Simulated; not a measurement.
Lu²⁺ (Z = 71, 69 electrons); electrons: [Xe] 4f14 6p1 (high spin). The calculation used the in-house radial solver at this level: scalar-relativistic Kohn-Sham, PBEsol, spin-polarised, spherical densities, finite nucleus.

```
Z 71
configuration [Xe] 4f14 6p1
relativity scalar-relativistic
functional pbe_sol,pbe_sol
spin polarised
nucleus finite rms 5.37 fm
c 137.035999084
```

Wanted: the number of electrons inside radius r (solid) and the radial density 4πr²ρ (dashed).

The count levels off at 69 electrons. Half of them lie within 0.394 bohr, 90 % within 1.22 bohr and 99 % within 3.22 bohr. The radial density has minima at 0.0254, 0.108 and 0.315 bohr, where the count stands at 1.9, 11.1 and 29.7; these part the shells that the density resolves.

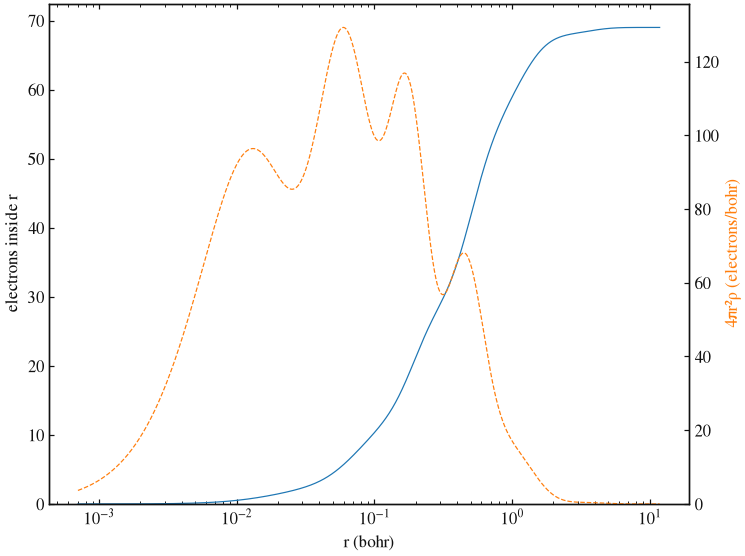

Cost: the run behind this took 0.38 s (wall time) on one thread (processor not recorded).
